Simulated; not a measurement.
Below: the site moment of EuSn3, space group Pm-3m.

Method: LDA with U = 6 eV on Eu f; plane-wave spin-polarised DFT, collinear, default PAW files, self-consistent single point. Run with cutoff 420 eV, 4×8×8 k-mesh, Fermi-Dirac occupations, smearing width 0.1 eV, search for lower states off, initial order antiferro q=(1/2,1/2,1/2) +-, supercell matrix ([2, 0, 0], [1, 1, 0], [1, 0, 1]), start orbitals atoms, PAW set soft 2, starting moments 7 -7 0 0 0 0 0 0 μB. The program's warnings: filled band counts differ across k points. Functional: LDA with U = 6 eV on Eu f. The state is antiferromagnetic and need not be the lowest. The cell is a computed entry of a database, at its computed volume; whether it is the phase that this substance takes at low temperature was not checked, so the results belong to this structure alone. The program's own search for lower states was off in the run that this rests on. The 4f shell is half filled, so it carries no orbital moment to first order.

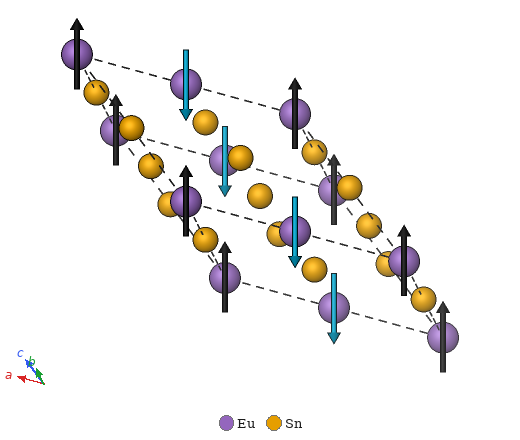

Site moment as arrows, the longest 6.92 μB. Up and down stand for the sign. Arrows give size and sign along the axis of quantisation, drawn up and down the page. The two directions have two colours. Some periodic images of atoms are drawn too.

**Question.** What does this show?

Of the site moment by atom, the largest in size is 6.92 μB, on Eu1. By Hund's rule a half-filled 4f shell holds seven parallel spins, so Eu carries about 7 μB. Opposed moments of equal size cancel, so the cell has no net moment. Symmetry leaves 2 kinds of site among the 8 atoms, and equivalent atoms carry values of equal size.

Site moment by atom:

```csv
atom,site moment (μB)
Eu1,6.92
Eu2,-6.92
Sn3,0.00
Sn4,0.00
Sn5,0.00
Sn6,0.00
Sn7,0.00
Sn8,0.00
```

Cost of the run (SCF, LDA+U, spin-polarised, EuSn3, 8 atoms, k-mesh 4×8×8, cutoff 420 eV): 9.4 s of wall time on 4 threads of Arm Neoverse V2, shared host.

[Logs and program files are shortened in this print: banners, set-up blocks, solver, clock and traceback lines can be left out without a mark of their own.]

[Logs are printed without paths, hosts, clocks, repeated set-up lines and the standing remarks that a program may print on its own settings, such as how far it seeks lower states.]

[Hosts, paths, dates, database ids (printed as entryN), source tags and the programs' standing remarks are cut or masked in the printed files.]

[Where a cell is said to come from a database of computed structures, the database is the Materials Project.]
